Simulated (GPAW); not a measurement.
Consider AlHO2 (delta-AlOOH, Pmn2_1).

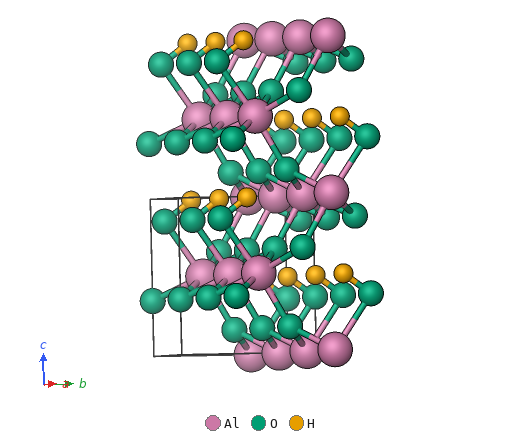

The structure (aluminium pink, oxygen teal, hydrogen orange). 3×1×2 cells are drawn. Some periodic images of atoms are drawn too.

```xyz
8
Lattice="2.8320 0.0000 0.0000 0.0000 4.2242 0.0000 0.0000 0.0000 4.7125" Properties=species:S:1:pos:R:3 pbc="T T T"
Al    1.4160    1.1612    2.3562
Al    0.0000    3.0629    0.0000
O     1.4160    4.2208    4.0197
O     0.0000    0.0034    1.6635
O     1.4160    2.1066    0.7351
O     0.0000    2.1176    3.0914
H     1.4160    0.8440    4.6342
H     0.0000    3.3802    2.2780
```

Absorber: atom 1, with 2 O at 1.86 Å, 1 O at 1.88 Å, 2 O at 1.96 Å and 1 O at 2.03 Å (distorted octahedral, site symmetry m). Method: GPAW, LDA, full core hole (charged cell), 16-atom cell with 5.1 Å between holes, 5×5×5 k points, dipole transitions, Gaussian full width 0.9 eV up to 4 eV, rising linearly to 3.5 eV at 25 eV.

Where do the maxima of the Al K edge fall?

Main maxima up to 24 eV above the zero (height): 1.6 eV (0.21), 4.5 eV (3.37) and 7.5 eV (2.29). A K edge sees empty p states on the absorber. The total-energy difference plus the lowest empty eigenvalue puts the zero at 1567.04 eV. One term is added: -13.88 eV, since the hole is spin-paired here and a spin-polarised one costs that much less in the free atom (computed apart). The photon energy is then 1553.16 eV. The tabulated edge of the element is 1559 eV. The functional and the charged cell's background leave an error in such absolute values: in the free atom LDA prices this hole 7.2 eV below PBE (computed apart), and PBE is itself good to a few eV.

The Al K spectrum (energy from the lowest empty level; intensity scaled to a mean of 1 over the first 20 eV; polarised curves are means over the symmetry-equivalent atoms):

| E (eV) | isotropic | ε ∥ x | ε ∥ y | ε ∥ z |
| --- | --- | --- | --- | --- |
| -2.0 | 0.00 | 0.00 | 0.00 | 0.00 |
| -0.5 | 0.00 | 0.00 | 0.00 | 0.00 |
| 1.0 | 0.10 | 0.02 | 0.22 | 0.07 |
| 2.5 | 0.20 | 0.03 | 0.43 | 0.15 |
| 4.0 | 3.08 | 2.42 | 3.28 | 3.56 |
| 5.5 | 1.98 | 1.92 | 1.85 | 2.16 |
| 7.0 | 2.13 | 2.61 | 1.84 | 1.93 |
| 8.5 | 1.87 | 2.78 | 1.45 | 1.36 |
| 10.0 | 0.83 | 0.84 | 0.98 | 0.68 |
| 11.5 | 0.48 | 0.51 | 0.35 | 0.57 |
| 13.0 | 0.37 | 0.55 | 0.30 | 0.26 |
| 14.5 | 0.46 | 0.55 | 0.46 | 0.36 |
| 16.0 | 0.52 | 0.43 | 0.55 | 0.57 |
| 17.5 | 0.50 | 0.34 | 0.54 | 0.60 |
| 19.0 | 0.49 | 0.35 | 0.49 | 0.62 |
| 20.5 | 0.53 | 0.46 | 0.45 | 0.68 |
| 22.0 | 0.54 | 0.53 | 0.50 | 0.58 |
| 23.5 | 0.51 | 0.51 | 0.58 | 0.45 |
| 25.0 | 0.53 | 0.51 | 0.66 | 0.43 |
| 26.5 | 0.58 | 0.52 | 0.73 | 0.50 |
| 28.0 | 0.54 | 0.46 | 0.63 | 0.51 |

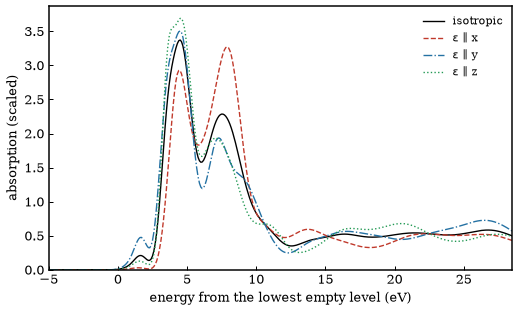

The Al K edge.

The holes are only 5.1 Å apart, so the shape is probably not converged with cell size; no larger cell was run here. The mesh is coarse (0.30 Å⁻¹ between points), so small maxima may be mesh ripples. The structure is a published determination, not relaxed.

Run times and hardware (GPAW, LDA, AlHO2, cutoff 500 eV), all on 2 MPI ranks of Arm Neoverse V1, shared host:

| run | atoms | k-mesh | spectrum's k-mesh | empty bands | core hole | wall time |
| --- | --- | --- | --- | --- | --- | --- |
| SCF | 8 | 9×6×5 | – | – | – | 31 s |
| core-level spectrum | 16 | 4×4×4 | 5×5×5 | 70 | FCH | 5.6 min |

[Banner, clock and machine lines of the logs are left out without a mark of their own.]

[Logs are printed without paths, hosts, clocks, repeated set-up lines and the standing remarks that a program may print on its own settings, such as how far it seeks lower states.]

[Hosts, paths, dates, database ids (printed as entryN), source tags and the programs' standing remarks are cut or masked in the printed files.]

[Lists of maxima count a maximum above −3 eV only where it reaches 4 % of the highest in the window and stands out from its surroundings by 2 % of it (1.5 % where it reaches 55 %); shoulders and weaker maxima are passed over, and of the rest the first, up to two pre-edge ones and the few strongest are named.]
